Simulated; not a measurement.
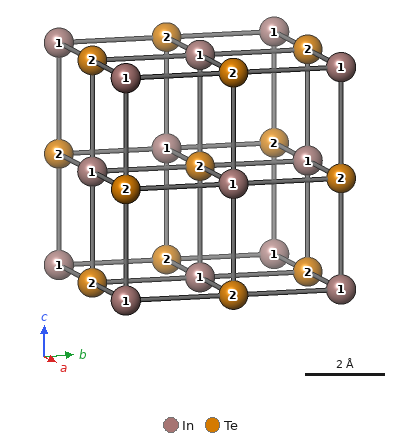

*The structure (ball-and-stick view of the cell 4 times as large as that of the calculation, set on its symmetry axes, seen slightly off an axis; atoms are numbered from 1 in the order of the input).*

## Single-point calculation of InTe

System: InTe (Fm-3m, 2 atoms in the cell).
Method: DFT PBE, scalar-relativistic, plane waves, PAW, no spin polarisation.

The structure derives from an entry of the Crystallography Open Database. Figures and captions count atoms from 1; the log counts them from 0 in places.

What the program printed:
```
Engine: dft, x86_64-unknown-linux-gnu
Pseudopotentials: kind: paw
Pseudopotential: In, paw, valence charge 13, recommended cutoff 420 eV (normal), In.paw
Pseudopotential: Te, paw, valence charge 16, recommended cutoff 420 eV (normal), Te.paw
Functional definition: PBE
  parameter kappa = 0.804
  parameter beta = 0.06672455060314922
  exchange = pbe_x(kappa = kappa, mu = beta*pi^2/3)
  correlation = pbe_c(beta = beta)
Crystal: 2 atoms, lattice volume = 48.025 Å³
Basis set: ecut = 420 eV, 941 PW (Γ), exchange–correlation on 60×60×60 points (8 copies of the dense FFT grid, shifted against one another)
Bands: 19, of which v1, the nominal top of the filled ones, is band 15 counted from 1 (14 counted from 0)
Symmetry: 48 space group operations
Space group: Fm-3m (ITA 225), of the structure as read, at distance tolerance 3.6e-5 Å
k-points: 47 of 1000
Non-local potential: In, projectors of the file, l = 0: 2, l = 1: 2, l = 2: 2, l = 3: 2
Non-local potential: Te, projectors of the file, l = 0: 2, l = 1: 2, l = 2: 2, l = 3: 2
PAW form: soft (Blöchl's): semilocal exchange-correlation on the pseudo side does not see the compensation charge
PAW one-centre angular grid: In, 590 points (default); XC on 64 Gauss nodes
PAW one-centre angular grid: Te, 590 points (default); XC on 64 Gauss nodes
Initial density: superposition of atomic densities (neutral atoms: chi_scale 0, normalization atom), corrected by the library's trained network
Initial wavefunctions: pseudopotential atomic-orbital guess
Functional: x = pbe(κ = 0.804, μ = 0.2195149727645171), c = pbe(β = 0.06672455060314922)
SCF iter   1: F=—  HF=-12577.736972 eV  |F-HF|=—  |Δ(HF+E_count)|=         —  Δρ=1.38e-3  dr2=5.69e-4  ethr=1.77e-3  ⟨swp⟩=6.0  Hψ=4571  notcnv=0
preconditioner: auto → none  [insulator: Δε(μ)=0.193 eV  Ē_g=15.267 eV  σ=0.050 eV  W_gap=0.83  n_scr=14 (ndim 8)  ℏωp=23.4 eV  f_vac=0.000  D(μ)=0.34/eV (n_scr^D=0)  ε∞_Penn≈3.3]
SCF iter   2: F=—  HF=-12577.735548 eV  |F-HF|=—  |Δ(HF+E_count)|=   1.42e-3  Δρ=5.96e-4  dr2=1.97e-4  ethr=1.96e-6  ⟨swp⟩=2.1  Hψ=1972  notcnv=0
SCF iter   3: F=—  HF=-12577.735534 eV  |F-HF|=—  |Δ(HF+E_count)|=   1.42e-5  Δρ=2.92e-4  dr2=2.42e-5  ethr=6.78e-7  ⟨swp⟩=2.6  Hψ=1451  notcnv=0
SCF iter   4: F=—  HF=-12577.735565 eV  |F-HF|=—  |Δ(HF+E_count)|=   3.12e-5  Δρ=8.93e-5  dr2=3.33e-6  ethr=8.34e-8  ⟨swp⟩=2.6  Hψ=1492  notcnv=0
SCF iter   5: F=—  HF=-12577.735566 eV  |F-HF|=—  |Δ(HF+E_count)|=   3.83e-7  Δρ=4.62e-5  dr2=7.84e-7  ethr=1.15e-8  ⟨swp⟩=2.1  Hψ=1427  notcnv=0
SCF iter   6: F=-12577.735565 eV  HF=-12577.735565 eV  |F-HF|=4.20e-9  |Δ(HF+E_count)|=   3.88e-7  Δρ=4.20e-6  dr2=5.85e-9  ethr=3.45e-10  ⟨swp⟩=5.0  Hψ=4769  notcnv=0
SCF 1 converged in 6 iterations: F = -12577.735565 eV  dr2 = 5.85e-9
  greatest PAW one-centre occupation: 0.998 electrons in one spin orbital (limit 2), on the Te atom at site 1 (counted from 0), in its partial waves of l = 2
SCF converged after 6 iterations
Free energy (F): -12577.735565 eV
Harris-Foulkes:  -12577.735565 eV  (|F-HF|=4.20e-9)
Internal energy: -12577.735141 eV  (E = F + TS)
E sigma→0 (E₀):  -12577.735353 eV
Entropy (-TS):   -0.000424 eV (-0.212 meV/atom)
Fermi energy:    13.481701 eV
--- Per-component energies (eV) ---
  E_band       = -195.496014
  E_kinetic    = 429.228367
  E_local      = -2023.065608  (includes V_loc(G=0)·N_el)
  E_nonlocal   = 57.260684
  E_hartree    = 1115.279222
  E_xc         = -343.300689
  E_vxc        = -208.337746  (∫ρ·V_xc dr)
  E_paw        = -8816.044934  (= ΣΔE_a)
  E_vpaw       = -681.136187  (= ΣTr[D̂ρ^β])
  E_aug_tail   = -0.000137  (compensation charges beyond the density's cutoff)
  E_ewald      = -2997.092047
  E_smearing   = -0.000424  (= −TS)
  E_closure    = -0.000000  (closes the sum)
  Σ components = -12577.735565   (vs F -12577.735565, Δ=0.00e0)
--- Forces (eV/Å), atoms counted from 1 ---
  atom   1  In    -0.00000000     0.00000000     0.00000000
  atom   2  Te     0.00000000    -0.00000000    -0.00000000
  max |Σ_I F_I| component: 2.87e-29 eV/Å
--- Stress (GPa, compression-positive) ---
       19.710990      -0.000000       0.000000
       -0.000000      19.710990       0.000000
       -0.000000      -0.000000      19.710990
  P = ⅓ Tr σ = 19.7110 GPa (197.110 kbar)
--- Band table (eV; the first three rows and the last of 47) ---
  k-point 0: bands = ["-24.2726", "-24.2726", "-24.2624", "-24.2624", "-24.2624", "-1.8731", "-1.8731", "-1.8343", "-1.8343", "-1.8343", "-0.9330", "11.2286", "11.2286", "11.2286", "12.0984", "18.6515", "18.6515", "18.6515", "19.0412"]
  k-point 1: bands = ["-24.2724", "-24.2724", "-24.2623", "-24.2622", "-24.2622", "-1.8797", "-1.8797", "-1.8352", "-1.8301", "-1.8301", "-0.8201", "9.8680", "11.2495", "11.2495", "13.2637", "17.8149", "18.1506", "18.1506", "18.9801"]
  k-point 2: bands = ["-24.2722", "-24.2722", "-24.2620", "-24.2615", "-24.2615", "-1.8990", "-1.8990", "-1.8387", "-1.8169", "-1.8169", "-0.4911", "8.1644", "11.3183", "11.3183", "14.2265", "16.9734", "16.9734", "17.0883", "18.9583"]
  k-point 46: bands = ["-24.2731", "-24.2707", "-24.2617", "-24.2598", "-24.2578", "-2.2184", "-1.8928", "-1.8373", "-1.7984", "-1.7488", "1.9546", "6.9398", "7.2148", "7.9506", "13.2892", "16.7408", "17.5263", "19.5758", "22.2370"]
```

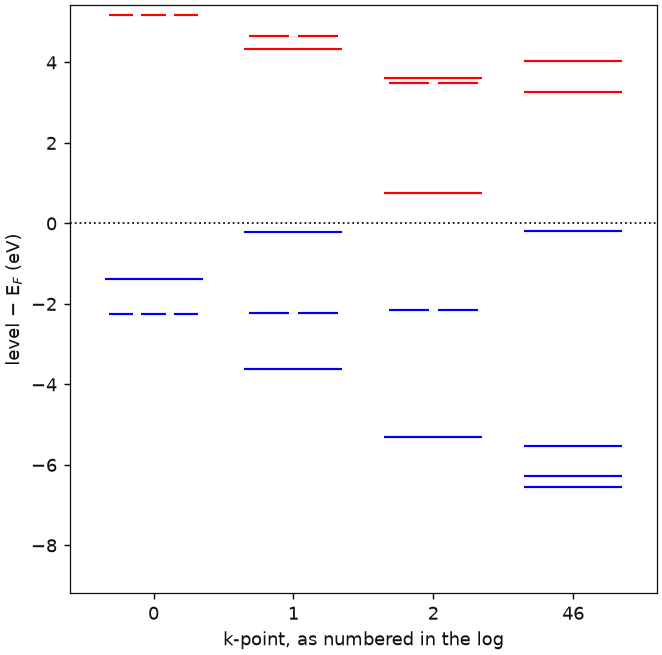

*Kohn–Sham levels near the Fermi level (dotted) at the few k-points that the log prints; levels within 0.02 eV of each other stand side by side.*

The system is metallic on the full mesh.

This output came from the following input.

Input file:
```yaml
crystal:
  lattice:
    - [0.0, 2.8849998348, 2.8849998348]
    - [2.8849998348, 0.0, 2.8849998348]
    - [2.8849998348, 2.8849998348, 0.0]
  atoms:
    - { symbol: In, position: [0.0, 0.0, 0.0] }
    - { symbol: Te, position: [0.5, 0.5, 0.5] }
basis:
  ecutwfc: 420
  ecutrho_ratio: 4
kpoints:
  mp_grid: { grid: [10, 10, 10] }
hamiltonian:
  xc: pbe
scf:
  occupations: { method: gaussian, width: 0.05 }
output:
  forces: true
  stress: true
  eigenvalues: true
```

Launched with:
```bash
dft run input.yaml --threads 4 --pin off --max-ram 9216MiB --backend cpu --events-out ev --progress --plain --runs-dir out
```

Results in brief:

```csv
quantity,value
outcome,converged
space group (tolerance 0.01 Å),Fm-3m (225)
electrons treated,29
free energy,−12577.7356 eV
Fermi energy,13.482 eV
gap on the k-point mesh,none (metallic)
pressure,19.71 GPa
largest force (length of the vector),under 0.001 eV/Å
hardware,"4 threads of Intel Xeon @ 2.50GHz (Skylake/Cascade Lake), 32 GiB of memory available, shared host"
wall time,0.99 s (CPU time 2.9 s)
peak memory,0.43 GiB
```

Notes:

The cell is under a pressure of 19.7 GPa at this level, so it is not at its equilibrium volume.
